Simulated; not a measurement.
# CH₄BFO: inputs that go wrong

3 inputs were typed for CH₄BFO. Each is run as it stands; the log then has to tell whether the result can be used.

The runs use an electronic-structure code, Gaussian basis; the settings change from run to run.

1 further run of the same task is left out (it didn't finish).

## 1. The molecule

The geometry comes from an earlier relaxation with PBE0-D4 in a triple-zeta def2 set; it is a stationary point, not always the lowest conformer.

8 atoms, charge 0, spin multiplicity 1.

Atoms are counted from 1 here; the program's logs count them from 0.

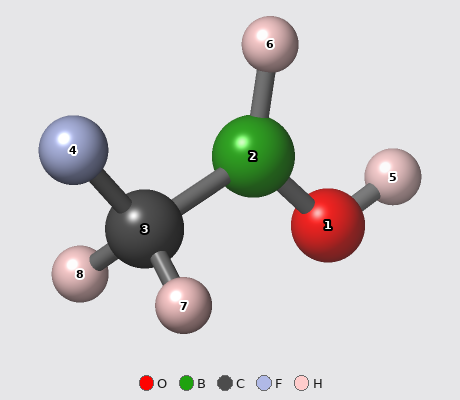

The geometry (oxygen red, boron green, carbon dark grey, fluorine light blue, hydrogen pink); atoms are numbered from 1 in the order of the file.

## 2. Input 1

Contents of in.yaml:

```yaml
crystal:
  periodic: [false, false, false]
  atoms:
    - {symbol: O, position_ang: [-0.594402, 1.116209, -1.322944]}
    - {symbol: B, position_ang: [0.054358, 0.634838, -0.215109]}
    - {symbol: C, position_ang: [-0.275925, -0.541268, 0.148224]}
    - {symbol: F, position_ang: [0.337035, -1.431373, 1.421379]}
    - {symbol: H, position_ang: [-0.053332, 1.966314, -1.226279]}
    - {symbol: H, position_ang: [0.467520, 1.364819, 1.036311]}
    - {symbol: H, position_ang: [0.328702, -1.612156, -0.683266]}
    - {symbol: H, position_ang: [-0.975926, -1.420678, 0.025264]}
basis:
  gaussian: {orbitals: def2-TZVPP, final_grid: {core_spheres: 5, valence_spheres: 4, degree: 11}}
magnetization: {spin_polarized: true, initial_magnetization: 2}
hamiltonian: {xc: {name: HF}}
correlation: {method: mp2, frozen_orbitals: {O: 9}}
accuracy: high
```

On the command line:

```
$ dft run in.yaml --threads 2 --pin off --events-out ev --progress --plain --max-ram 4352MiB
```

The program printed:

```text
Functional definition: HF
  name "HF"
  cite "Fock, Z. Phys. 61, 126 (1930) doi:10.1007/BF01340294"
  parent pbe
  exchange = exact_x
  correlation = 0
Error: "frozen_orbitals" has no count for B
```

It took 0.05 s on 2 threads of Arm Neoverse V1, shared host.

What is wrong: Refused before any calculation. Frozen orbitals are typed for one element alone, and the program wants a count for each. It also asks for charge 0 and multiplicity 3, another species or state than the molecule above. Its coordinates are also moved off the relaxed structure. To mend it, leave frozen_orbitals out, or give every element a count that its core really has, and set charge and spin to those of the species named.

## 3. Input 2

Contents of in.yaml:

```yaml
crystal:
  periodic: [false, false, false]
  atoms:
    - {symbol: O, position_ang: [-0.242210, 1.079490, -1.168597]}
    - {symbol: B, position_ang: [0.106698, 0.597613, 0.045448]}
    - {symbol: C, position_ang: [-0.021407, -0.954833, 0.254082]}
    - {symbol: F, position_ang: [0.362024, -1.355093, 1.527500]}
    - {symbol: Xx, position_ang: [-0.147107, 2.031211, -1.246331]}
    - {symbol: H, position_ang: [0.494300, 1.326984, 0.916608]}
    - {symbol: H, position_ang: [0.595505, -1.497464, -0.474339]}
    - {symbol: H, position_ang: [-1.055704, -1.284907, 0.089731]}
basis:
  gaussian: {orbitals: cc-pVTZ-DK}
total_charge: 1
magnetization: {spin_polarized: true, initial_magnetization: 1}
hamiltonian: {xc: {name: BLYP}}
```

Same command.

The program printed:

```text
Error: YAML parse error: error: line 8 column 16: `Xx` is not an element symbol (H … Og, case-exact)
  --> <input>:8:16
   |
 6 |     - {symbol: C, position_ang: [-0.021407, -0.954833, 0.254082]}
 7 |     - {symbol: F, position_ang: [0.362024, -1.355093, 1.527500]}
 8 |     - {symbol: Xx, position_ang: [-0.147107, 2.031211, -1.246331]}
   |                ^ `Xx` is not an element symbol (H … Og, case-exact)
 9 |     - {symbol: H, position_ang: [0.494300, 1.326984, 0.916608]}
10 |     - {symbol: H, position_ang: [0.595505, -1.497464, -0.474339]}
   |
```

Run time: 0.05 s. Hardware: 2 threads of Arm Neoverse V1, shared host.

**Diagnosis.** The program refused the input. An element symbol is wrong. It also asks for charge 1 and multiplicity 2, another species or state than the molecule above. Fix: correct the symbol, and set charge and spin to those of the species named.

## 4. Input 3

Contents of in.yaml:

```yaml
crystal:
  periodic: [true, true, true]
  atoms:
    - {symbol: O, position_ang: [-0.242210, 1.079490, -1.168597]}
    - {symbol: B, position_ang: [0.106698, 0.597613, 0.045448]}
    - {symbol: C, position_ang: [-0.021407, -0.954833, 0.254082]}
    - {symbol: F, position_ang: [0.362024, -1.355093, 1.527500]}
    - {symbol: H, position_ang: [-0.147107, 2.031211, -1.246331]}
    - {symbol: H, position_ang: [0.494300, 1.326984, 0.916608]}
    - {symbol: H, position_ang: [0.595505, -1.497464, -0.474339]}
    - {symbol: H, position_ang: [-1.055704, -1.284907, 0.089731]}
basis:
  gaussian: {orbitals: cc-pVTZ}
hamiltonian: {xc: {name: wB97X-V}}
```

Same command.

The program printed:

```text
Error: YAML parse error: error: line 2 column 3: crystal: missing field `lattice` (a structure is typed as `lattice` and `atoms`, a molecule's as `atoms` in Å alone, or read from a run's directory, `checkpoint`)
 --> <input>:2:3
  |
1 | crystal:
2 |   periodic: [true, true, true]
  |   ^ crystal: missing field `lattice` (a structure is typed as `lattice` and `atoms`, a molecule's as `atoms` in Å alone, or read from a run's directory, `checkpoint`)
3 |   atoms:
4 |     - {symbol: O, position_ang: [-0.242210, 1.079490, -1.168597]}
  |
```

Run time: 0.05 s. Hardware: 2 threads of Arm Neoverse V1, shared host.

**Diagnosis.** The program refused the input. The molecule is marked periodic without a cell. To mend it, set periodic to false, or give a lattice.

## 5. Summary

```
input            level    ended                                                                                    cause    time
    1   MP2/def2-TZVPP  refused  frozen orbitals are typed for one element alone, and the program wants a count for each  0.05 s
    2  BLYP/cc-pVTZ-DK  refused                                                               an element symbol is wrong  0.05 s
    3  wB97X-V/cc-pVTZ  refused                                           the molecule is marked periodic without a cell  0.05 s
```

3 refused. A refusal costs next to no computing time.
